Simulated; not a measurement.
**Quasi-harmonic thermodynamics of Ce (Fm-3m)**

Aim: the lattice, expansion, heat capacity and bulk modulus of Ce as it warms.

Calculated with an electronic-structure code; DFT PBEsol, scalar-relativistic, plane waves, PAW, in the first sound run; inputs show where later runs differ.

**1. Set-up**

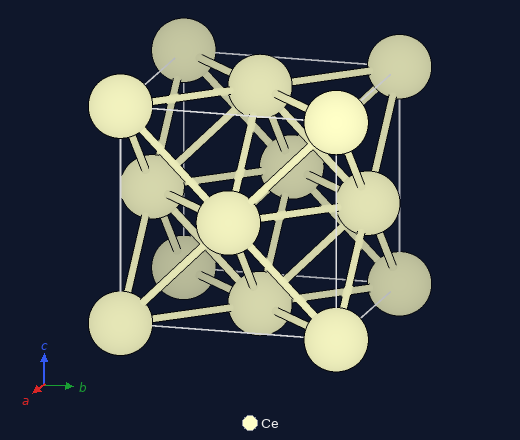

The starting structure, seen slightly off an axis (cerium light yellow). This picture shows the conventional cell, with its axes. Some periodic images of atoms are drawn too.

**2. A first coarse run**

Before spending time, one coarse run tells the gap and the pressure of the starting cell.

The input, input.yaml:

```yaml
crystal:
  lattice:
    - [0.0, 2.5806, 2.5806]
    - [2.5806, 0.0, 2.5806]
    - [2.5806, 2.5806, 0.0]
  atoms:
    - { symbol: Ce, position: [0.0, 0.0, 0.0] }
kpoints:
  mp_grid: { grid: [6, 6, 6] }
hamiltonian:
  xc: pbesol
scf:
  occupations: { method: gaussian, width: 0.1 }
  lower_state_search: "off"
output:
  forces: true
  stress: true
  eigenvalues: true
```

Run with:

```
dft run input.yaml --threads 8 --pin off --max-ram 16384MiB --backend cpu --events-out ev --progress --plain --runs-dir out
```

Numbers of over 12 decimals in the logs are rounded to 6 here.

The program printed:

```text
band count auto-derived: 16 (N_el = 12.0; filled up to band 6; 10 by the electrons, moments and atoms)
Engine: dft, aarch64-unknown-linux-gnu
Pseudopotentials: kind: paw
Pseudopotential: Ce, paw, valence charge 12, recommended cutoff 420 eV (normal), Ce.paw
Functional definition: PBEsol
  exchange = pbesol_x
  correlation = pbesol_c
Crystal: 1 atoms, lattice volume = 34.371 Å³
Basis set: ecut = 420 eV, 645 PW (Γ), exchange–correlation on 50×50×50 points (8 copies of the dense FFT grid, shifted against one another)
Bands: 16, of which v1, the nominal top of the filled ones, is band 6 counted from 1 (5 counted from 0)
Symmetry: 48 space group operations
Space group: Fm-3m (ITA 225), of the structure as read, at distance tolerance 3.3e-5 Å
k-points: 16 of 216
Non-local potential: Ce, projectors of the file, l = 0: 3, l = 1: 2, l = 2: 2, l = 3: 3
PAW form: soft (Blöchl's): semilocal exchange-correlation on the pseudo side does not see the compensation charge
PAW frozen core: Ce, regenerated for the run's functional, and the local potential with it (the file was generated under x = pbe(κ = 0.804, μ = 0.219515), c = pbe(β = 0.066725))
PAW one-centre angular grid: Ce, 590 points (default); XC on 64 Gauss nodes
Initial density: superposition of atomic densities (neutral atoms: chi_scale 0, normalization atom), corrected by the library's trained network
Initial wavefunctions: pseudopotential atomic-orbital guess
Functional: x = pbesol(κ = 0.804, μ = 0.123457), c = pbesol(β = 0.046)
SCF iter   1: F=—  HF=-6484.512773 eV  |F-HF|=—  |Δ(HF+E_count)|=         —  Δρ=8.98e-3  dr2=1.96e-2  ethr=1.77e-3  ⟨swp⟩=5.2  Hψ=1363  notcnv=0
preconditioner: auto → none  [metal: Δε(μ)=0.036 eV  Ē_g=12.083 eV  σ=0.100 eV  W_gap=0.20  n_scr=8 (ndim 8)  ℏωp=20.0 eV  f_vac=0.004  D(μ)=3.11/eV (n_scr^D=50)  sad-step TF]
SCF iter   2: F=—  HF=-6484.514289 eV  |F-HF|=—  |Δ(HF+E_count)|=   1.52e-3  Δρ=5.26e-3  dr2=7.11e-3  ethr=1.64e-4  ⟨swp⟩=1.0  Hψ=384  notcnv=0
SCF iter   3: F=—  HF=-6484.514826 eV  |F-HF|=—  |Δ(HF+E_count)|=   5.36e-4  Δρ=6.02e-4  dr2=1.31e-4  ethr=5.92e-5  ⟨swp⟩=2.1  Hψ=321  notcnv=0
SCF iter   4: F=—  HF=-6484.514793 eV  |F-HF|=—  |Δ(HF+E_count)|=   3.29e-5  Δρ=3.68e-5  dr2=3.20e-7  ethr=1.09e-6  ⟨swp⟩=1.8  Hψ=258  notcnv=0
SCF iter   5: F=—  HF=-6484.514798 eV  |F-HF|=—  |Δ(HF+E_count)|=   5.42e-6  Δρ=2.03e-5  dr2=1.23e-7  ethr=2.66e-9  ⟨swp⟩=2.1  Hψ=327  notcnv=0
SCF iter   6: F=-6484.514798 eV  HF=-6484.514798 eV  |F-HF|=1.61e-10  |Δ(HF+E_count)|=   1.12e-8  Δρ=3.31e-6  dr2=1.61e-9  ethr=8.33e-10  ⟨swp⟩=7.8  Hψ=1132  notcnv=0
SCF 1 converged in 6 iterations: F = -6484.514798 eV  dr2 = 1.61e-9
  greatest PAW one-centre occupation: 0.981 electrons in one spin orbital (limit 2), on the Ce atom at site 0 (counted from 0), in its partial waves of l = 0
SCF converged after 6 iterations
Free energy (F): -6484.514798 eV
Harris-Foulkes:  -6484.514798 eV  (|F-HF|=1.61e-10)
Internal energy: -6484.498054 eV  (E = F + TS)
E sigma→0 (E₀):  -6484.506426 eV
Entropy (-TS):   -0.016744 eV (-16.744 meV/atom)
Fermi energy:    12.009266 eV
--- Per-component energies (eV) ---
  E_band       = -31.222596
  E_kinetic    = 368.056446
  E_local      = -418.244285  (includes V_loc(G=0)·N_el)
  E_nonlocal   = -38.535735
  E_hartree    = 134.552200
  E_xc         = -219.846251
  E_vxc        = -244.736107  (∫ρ·V_xc dr)
  E_paw        = -5389.706189  (= ΣΔE_a)
  E_vpaw       = 33.132269  (= ΣTr[D̂ρ^β])
  E_aug_tail   = 0.000000  (compensation charges beyond the density's cutoff)
  E_ewald      = -921.000536
  E_core_change = 0.226296  (= ΣΔE_core)
  E_smearing   = -0.016744  (= −TS)
  E_closure    = 0.000000  (closes the sum)
  Σ components = -6484.514798   (vs F -6484.514798, Δ=0.00e0)
--- Forces (eV/Å), atoms counted from 1 ---
  atom   1  Ce     0.00000000     0.00000000     0.00000000
  max |Σ_I F_I| component: 3.60e-32 eV/Å
--- Stress (GPa, compression-positive) ---
       -8.875936      -0.000000       0.000000
        0.000000      -8.875936      -0.000000
       -0.000000       0.000000      -8.875936
  P = ⅓ Tr σ = -8.8759 GPa (-88.759 kbar)
--- Band table (eV; the first three rows and the last of 16) ---
  k-point 0: bands = [... 2 lower, -4.6229, -4.6229, 8.7573, 11.9831, 12.2959, 12.2959, 12.2959, 12.7485, ... 6 higher]
  k-point 1: bands = [... 2 lower, -4.6698, -4.6698, 9.5368, 11.8808, 12.2398, 12.3323, 12.3323, 12.5599, ... 6 higher]
  k-point 2: bands = [... 2 lower, -4.7616, -4.7616, 10.3586, 12.0909, 12.2796, 12.3628, 12.3628, 12.5064, ... 6 higher]
  k-point 15: bands = [... 2 lower, -5.3556, -5.1585, 10.8419, 11.5138, 12.2856, 12.3074, 12.4282, 12.4453, ... 6 higher]
```

It took 0.36 s on 8 threads of Arm Neoverse V2, shared host; peak memory 0.29 GiB; 0.98 s of CPU time.

This run has no spin polarisation, although Ce can carry a moment.

Numbers from this step:

* pressure: -8.876 GPa
* volume per atom: 34.37 Å³/atom
* gap on the k-mesh: 0 eV

The start is under -8.9 GPa at this level and looks like a metal on this mesh.

**3. A loose first relaxation**

The start is far from rest, so a relaxation with loose thresholds first brings it near the minimum.

input.yaml, as its differences from that of step 2:

```diff
@@ -18 +18,6 @@
   eigenvalues: true
+relax:
+  adjacent_minimum: "off"
+  f_tol: 0.05
+  max_steps: 80
+  cell: { stress_tol: 0.5 }
```

The program printed:

```text
[...]
Crystal: 1 atoms, lattice volume = 34.371 Å³
Basis set: ecut = 420 eV, 645 PW (Γ), exchange–correlation on 50×50×50 points (8 copies of the dense FFT grid, shifted against one another)
Bands: 16, of which v1, the nominal top of the filled ones, is band 6 counted from 1 (5 counted from 0)
Symmetry: 48 space group operations
[...]
k-points: 16 of 216
[...]
SCF iter   1: F=—  HF=-6484.512773 eV  |F-HF|=—  |Δ(HF+E_count)|=         —  Δρ=8.98e-3  dr2=1.96e-2  ethr=1.77e-3  ⟨swp⟩=5.2  Hψ=1363  notcnv=0
[...]
SCF iter   6: F=-6484.514798 eV  HF=-6484.514798 eV  |F-HF|=1.61e-10  |Δ(HF+E_count)|=   1.12e-8  Δρ=3.31e-6  dr2=1.61e-9  ethr=8.33e-10  ⟨swp⟩=7.8  Hψ=1132  notcnv=0
SCF 1 converged in 6 iterations: F = -6484.514798 eV  dr2 = 1.61e-9
[...]
relax step   1: F+E_penalty+E_count = -6484.51479802 eV  Δ(F+E_penalty+E_count) = +0.000e0 eV  max|allowed force component| = 0.000e0 eV/Å  Δτ_max = 0.0000 Å  P = -8.876 GPa  Ω = 34.371 Å³  (6 SCF iters, dr2 threshold 1.00e-7 eV, accepted)
Crystal: 1 atoms, lattice volume = 29.585 Å³
Basis set: ecut = 420 eV, 561 PW (Γ), exchange–correlation on 50×50×50 points (8 copies of the dense FFT grid, shifted against one another)
[...]
SCF iter   1: F=—  HF=-6484.823468 eV  |F-HF|=—  |Δ(HF+E_count)|=         —  Δρ=4.09e-2  dr2=5.04e-1  ethr=3.10e-3  ⟨swp⟩=4.4  Hψ=1347  notcnv=0
[...]
SCF iter   7: F=-6484.754329 eV  HF=-6484.754329 eV  |F-HF|=8.73e-11  |Δ(HF+E_count)|=   1.79e-8  Δρ=1.27e-6  dr2=2.40e-10  ethr=8.33e-10  ⟨swp⟩=8.9  Hψ=1211  notcnv=0
SCF 2 converged in 7 iterations: F = -6484.754329 eV  dr2 = 2.40e-10
relax step   2: F+E_penalty+E_count = -6484.75432915 eV  Δ(F+E_penalty+E_count) = -2.395e-1 eV  max|allowed force component| = 0.000e0 eV/Å  Δτ_max = 0.0000 Å  P = -6.809 GPa  Ω = 29.585 Å³  energy of the carried Pulay correction = +3.279e-4 eV  (7 SCF iters, dr2 threshold 1.00e-7 eV, accepted)
Crystal: 1 atoms, lattice volume = 25.266 Å³
Basis set: ecut = 420 eV, 531 PW (Γ), exchange–correlation on 50×50×50 points (8 copies of the dense FFT grid, shifted against one another)
iter 1 solved again at ethr=3.09e-3 eV; its pass at ethr=3.10e-3 eV (dr2=3.71e-1 eV) is discarded
[...]
SCF iter   6: F=-6484.887370 eV  HF=-6484.887370 eV  |F-HF|=1.55e-9  |Δ(HF+E_count)|=   1.68e-8  Δρ=4.11e-6  dr2=2.11e-9  ethr=8.33e-10  ⟨swp⟩=6.0  Hψ=1156  notcnv=0
SCF 3 converged in 6 iterations: F = -6484.887370 eV  dr2 = 2.11e-9
relax step   3: F+E_penalty+E_count = -6484.88736957 eV  Δ(F+E_penalty+E_count) = -1.330e-1 eV  max|allowed force component| = 0.000e0 eV/Å  Δτ_max = 0.0000 Å  P = -2.405 GPa  Ω = 25.266 Å³  energy of the carried Pulay correction = +6.693e-4 eV  (6 SCF iters, dr2 threshold 1.00e-7 eV, accepted)
[...]
relax step   4: F+E_penalty+E_count = -6484.89471027 eV  Δ(F+E_penalty+E_count) = -7.341e-3 eV  max|allowed force component| = 0.000e0 eV/Å  Δτ_max = 0.0000 Å  P = +1.501 GPa  Ω = 23.405 Å³  energy of the carried Pulay correction = +8.321e-4 eV  (6 SCF iters, dr2 threshold 1.00e-7 eV, accepted)
[...]
relax step   5: F+E_penalty+E_count = -6484.89739164 eV  Δ(F+E_penalty+E_count) = -2.681e-3 eV  max|allowed force component| = 0.000e0 eV/Å  Δτ_max = 0.0000 Å  P = -0.164 GPa  Ω = 24.086 Å³  energy of the carried Pulay correction = +7.713e-4 eV  (6 SCF iters, dr2 threshold 1.00e-7 eV, accepted)
Basis set: ecut = 420 eV, 459 PW (Γ), exchange–correlation on 48×48×48 points (8 copies of the dense FFT grid, shifted against one another)
[...]
SCF iter   6: F=-6484.896863 eV  HF=-6484.896863 eV  |F-HF|=1.82e-12  |Δ(HF+E_count)|=  1.82e-12  Δρ=2.76e-8  dr2=4.36e-14  ethr=1.00e-12  ⟨swp⟩=2.2  Hψ=674  notcnv=0
SCF 6 converged in 6 iterations: F = -6484.896863 eV  dr2 = 4.36e-14
relax step   6: F+E_penalty+E_count = -6484.89686340 eV  Δ(F+E_penalty+E_count) = +5.282e-4 eV  max|allowed force component| = 0.000e0 eV/Å  Δτ_max = 0.0000 Å  P = -0.166 GPa  Ω = 24.086 Å³  stress off target by 1.66e-1 GPa  SCF on the basis re-selected at this cell (its energy is not comparable with the rows above)  (6 SCF iters)
basis re-selected at this cell: Δ(F+E_penalty+E_count) = +5.282e-4 eV, ΔP = -0.002 GPa vs the last step (what re-selecting the basis moved, of the pressure what is left beyond the Pulay correction that the steps carried, after the strain that the cell walked since its last selection, with what the two solves' SCF thresholds leave and, on support functions, any second-order correction that the steps lacked; it is no measure of the basis error at this ecutwfc). The dense FFT grid was sized anew with the basis: this SCF ran on 24×24×24 points, the steps before it on 25×25×25, so part of this shift can come from that change (see relax.cell in the input reference). [rest of the remark cut]
SCF converged after 6 iterations
Free energy (F): -6484.896863 eV
[...]
Internal energy: -6484.889405 eV  (E = F + TS)
E sigma→0 (E₀):  -6484.893134 eV
Entropy (-TS):   -0.007458 eV (-7.458 meV/atom)
Fermi energy:    18.012404 eV
[...]
--- Stress (GPa, compression-positive) ---
       -0.166314      -0.000000      -0.000000
       -0.000000      -0.166314      -0.000000
       -0.000000      -0.000000      -0.166314
  P = ⅓ Tr σ = -0.1663 GPa (-1.663 kbar)
--- Band table (eV; the first three rows and the last of 16) ---
  k-point 0: bands = [... 2 lower, 2.4455, 2.4455, 15.3919, 17.6968, 18.4051, 18.4051, 18.4051, 19.2848, ... 6 higher]
  k-point 1: bands = [... 2 lower, 2.3247, 2.3247, 16.3742, 17.5877, 18.2771, 18.4537, 18.4537, 18.8193, ... 6 higher]
  k-point 2: bands = [... 2 lower, 2.0950, 2.0950, 16.0587, 17.9537, 18.5192, 18.5192, 18.7001, 18.7290, ... 6 higher]
  k-point 15: bands = [... 2 lower, 0.5288, 1.0158, 16.0171, 16.9154, 18.4218, 18.4271, 18.7658, 18.7794, ... 6 higher]
--- Relaxed structure (5 steps of the walk, 5 accepted, 1 SCFs on fresh bases) ---
  F+E_penalty+E_count = -6484.89686340 eV   max|allowed force component| = 0.000e0 eV/Å   (the final SCF, on the basis selected at the relaxed cell)
  cell:  # Å, volume = 24.0864 Å³
    - [0, 2.292173, 2.292173]
    - [2.292173, 0, 2.292173]
    - [2.292173, 2.292173, 0]
  atoms:
    - { symbol: Ce, position: [0.0, 0.0, 0.0] }
```

Wall time 1.1 s (8 threads); peak memory 0.31 GiB.

Relaxation path:

| step | energy less that of the first step (eV) | largest force component (eV/Å) | pressure (GPa) | volume (Å³) |
| --- | --- | --- | --- | --- |
| 1 | 0.0000 | 0.0000 | -8.88 | 34.37 |
| 2 | -0.2395 | 0.0000 | -6.81 | 29.59 |
| 3 | -0.3726 | 0.0000 | -2.41 | 25.27 |
| 4 | -0.3799 | 0.0000 | 1.50 | 23.40 |
| 5 | -0.3826 | 0.0000 | -0.16 | 24.09 |
| 6* | -0.3821 | 0.0000 | -0.17 | 24.09 |

Relaxation steps marked * repeat the geometry before them on a plane-wave basis chosen anew for their cell, so energy and pressure can jump there.

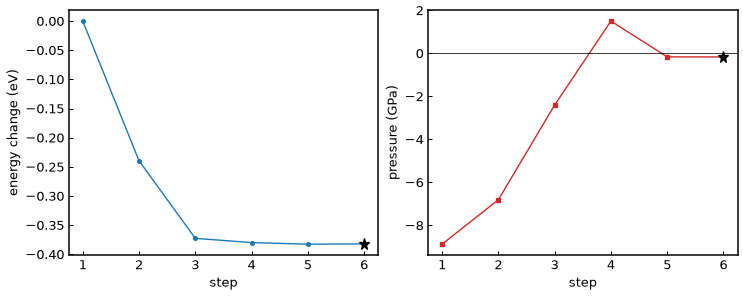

Energy and pressure along the relaxation. Stars mark steps on a basis chosen anew.

```csv
"conventional cell, symmetrised",before,after,change
a (Å),5.161,4.584,-11.2 %
b (Å),5.161,4.584,-11.2 %
c (Å),5.161,4.584,-11.2 %
volume (Å³/atom),34.37,24.09,-29.9 %
```

Final coordinates:

```xyz
1
Lattice="0.0000 2.2922 2.2922 2.2922 0.0000 2.2922 2.2922 2.2922 0.0000" Properties=species:S:1:pos:R:3 pbc="T T T"
Ce    0.0000    0.0000    0.0000
```

Numbers from this step:

| Property | Result |
| --- | --- |
| pressure | -0.1663 GPa |
| volume per atom | 24.09 Å³/atom |

The relaxation ends with a pressure of -0.17 GPa.

**4. Relaxation**

Phonons are second derivatives about a minimum, so cell and atoms are relaxed first, inside the symmetry of the start.

The input, input.yaml:

```yaml
crystal:
  lattice:
    - [0.0, 2.2921728601, 2.2921728601]
    - [2.2921728601, 0.0, 2.2921728601]
    - [2.2921728601, 2.2921728601, 0.0]
  atoms:
    - { symbol: Ce, position: [0.0, 0.0, 0.0] }
kpoints:
  mp_grid: { grid: [16, 16, 16] }
hamiltonian:
  xc: pbesol
scf:
  occupations: { method: gaussian, width: 0.1 }
  lower_state_search: "off"
output:
  forces: true
  stress: true
  eigenvalues: true
  write_density: true
  write_potential: true
  elf: true
  volumetric_format: npy
relax:
  adjacent_minimum: "off"
  f_tol: 0.005
  max_steps: 80
  cell: { stress_tol: 0.05 }
```

The program printed:

```text
[...]
Crystal: 1 atoms, lattice volume = 24.086 Å³
Basis set: ecut = 420 eV, 459 PW (Γ), exchange–correlation on 48×48×48 points (8 copies of the dense FFT grid, shifted against one another)
Bands: 16, of which v1, the nominal top of the filled ones, is band 6 counted from 1 (5 counted from 0)
Symmetry: 48 space group operations
[...]
k-points: 145 of 4096
[...]
SCF iter   1: F=—  HF=-6484.853799 eV  |F-HF|=—  |Δ(HF+E_count)|=         —  Δρ=1.26e-2  dr2=2.90e-2  ethr=1.77e-3  ⟨swp⟩=5.8  Hψ=13613  notcnv=0
[...]
SCF iter   6: F=-6484.852582 eV  HF=-6484.852582 eV  |F-HF|=4.85e-10  |Δ(HF+E_count)|=   8.74e-9  Δρ=1.42e-6  dr2=5.83e-10  ethr=8.33e-10  ⟨swp⟩=12.2  Hψ=14710  notcnv=0
SCF 1 converged in 6 iterations: F = -6484.852582 eV  dr2 = 5.83e-10
[...]
relax step   1: F+E_penalty+E_count = -6484.85258249 eV  Δ(F+E_penalty+E_count) = +0.000e0 eV  max|allowed force component| = 0.000e0 eV/Å  Δτ_max = 0.0000 Å  P = -0.075 GPa  Ω = 24.086 Å³  (6 SCF iters, dr2 threshold 1.00e-7 eV, accepted)
Crystal: 1 atoms, lattice volume = 24.048 Å³
[...]
SCF iter   6: F=-6484.852597 eV  HF=-6484.852597 eV  |F-HF|=9.09e-13  |Δ(HF+E_count)|=  3.64e-12  Δρ=3.17e-8  dr2=9.84e-14  ethr=1.00e-12  ⟨swp⟩=5.1  Hψ=8594  notcnv=0
SCF 2 converged in 6 iterations: F = -6484.852597 eV  dr2 = 9.84e-14
relax step   2: F+E_penalty+E_count = -6484.85259686 eV  Δ(F+E_penalty+E_count) = -1.437e-5 eV  max|allowed force component| = 0.000e0 eV/Å  Δτ_max = 0.0000 Å  P = +0.003 GPa  Ω = 24.048 Å³  energy of the carried Pulay correction = +5.669e-6 eV  (6 SCF iters, accepted)
[...]
SCF iter   7: F=-6484.852590 eV  HF=-6484.852590 eV  |F-HF|=3.64e-12  |Δ(HF+E_count)|=    0.00e0  Δρ=2.05e-10  dr2=3.26e-18  ethr=1.00e-12  ⟨swp⟩=3.0  Hψ=6579  notcnv=0
SCF 3 converged in 7 iterations: F = -6484.852590 eV  dr2 = 3.26e-18
relax step   3: F+E_penalty+E_count = -6484.85259020 eV  Δ(F+E_penalty+E_count) = +6.667e-6 eV  max|allowed force component| = 0.000e0 eV/Å  Δτ_max = 0.0000 Å  P = +0.003 GPa  Ω = 24.048 Å³  stress off target by 3.07e-3 GPa  SCF on the basis re-selected at this cell (its energy is not comparable with the rows above)  (7 SCF iters)
[...]
SCF converged after 7 iterations
Free energy (F): -6484.852590 eV
[...]
Internal energy: -6484.840962 eV  (E = F + TS)
E sigma→0 (E₀):  -6484.846776 eV
Entropy (-TS):   -0.011628 eV (-11.628 meV/atom)
Fermi energy:    18.083360 eV
[...]
--- Stress (GPa, compression-positive) ---
        0.003066       0.000000      -0.000000
        0.000000       0.003066       0.000000
       -0.000000       0.000000       0.003066
  P = ⅓ Tr σ = 0.0031 GPa (0.031 kbar)
--- Band table (eV; the first three rows and the last of 145) ---
  k-point 0: bands = [... 2 lower, 2.5016, 2.5016, 15.4324, 17.7576, 18.4749, 18.4749, 18.4749, 19.3609, ... 6 higher]
  k-point 1: bands = [... 2 lower, 2.4828, 2.4828, 15.6379, 17.6904, 18.4553, 18.4815, 18.4815, 19.1929, ... 6 higher]
  k-point 2: bands = [... 2 lower, 2.4299, 2.4299, 16.1343, 17.5796, 18.3987, 18.5016, 18.5016, 18.9892, ... 6 higher]
  k-point 144: bands = [... 2 lower, 0.0434, 1.0249, 16.7174, 18.0607, 18.0607, 18.2544, 18.8488, 18.8488, ... 6 higher]
--- Relaxed structure (2 steps of the walk, 2 accepted, 1 SCFs on fresh bases) ---
[...]
cell:  # Å, volume = 24.0481 Å³
    - [0, 2.290957, 2.290957]
    - [2.290957, 0, 2.290957]
    - [2.290957, 2.290957, 0.0]
  atoms:
    - { symbol: Ce, position: [0.0, 0.0, 0.0] }
```

Wall time 1.9 s (8 threads); peak memory 0.38 GiB.

Little changed from the start: no atom moved by 0.005 Å and no cell edge by 0.1 %.

This step gave:

```yaml
pressure: 0.003066 GPa
volume_per_atom: 24.05 Å³/atom
```

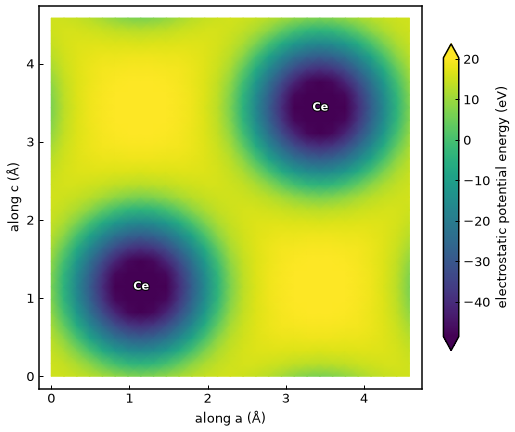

Electrostatic potential energy in the ac plane of the conventional cell at fractional y = 0.000, with atoms of Ce within 0.2 Å of it. With pseudopotentials it is smooth inside the atoms' cores, unlike the true potential. The map starts off the cell's origin, so that atoms lie inside it.

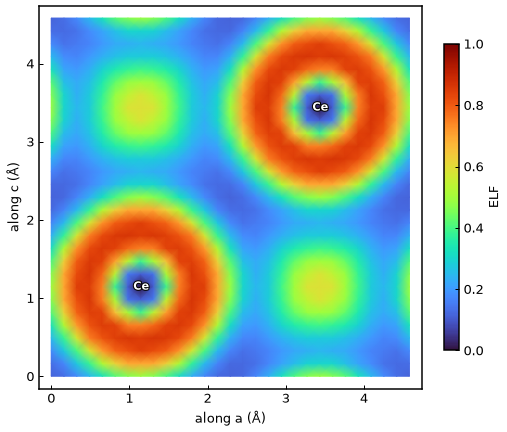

ELF in the ac plane of the conventional cell at fractional y = 0.000, with atoms of Ce within 0.2 Å of it. It is the smooth field of the valence electrons, not physical close to the nuclei. The map starts off the cell's origin, so that atoms lie inside it.

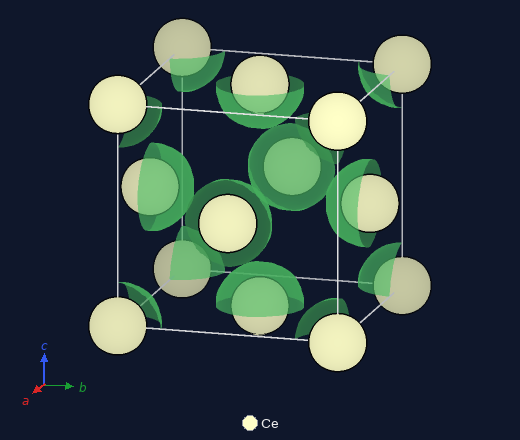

Surface of ELF = 0.79.

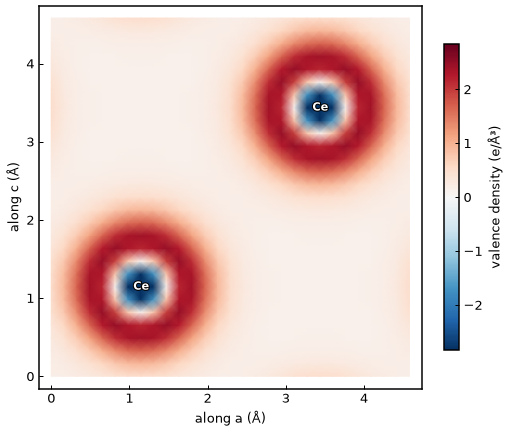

Valence density in the ac plane of the conventional cell at fractional y = 0.000, with atoms of Ce within 0.2 Å of it. It is the smooth field of the valence electrons, not physical close to the nuclei. The map starts off the cell's origin, so that atoms lie inside it.

(Part 1 of 5 ends here.)

[Logs are printed without paths, hosts, clocks, repeated set-up lines and the standing remarks that a program may print on its own settings, such as how far it seeks lower states.]

[Hosts, paths, dates, database ids (printed as entryN), source tags and the programs' standing remarks are cut or masked in the printed files.]

[A step with changed settings may run another functional than the one named; its input shows which.]

[Pressures of single members of a volume series are the stress at the run's cutoff; with an incomplete basis they can lie off −dE/dV of the same runs, and they are not shown converged.]
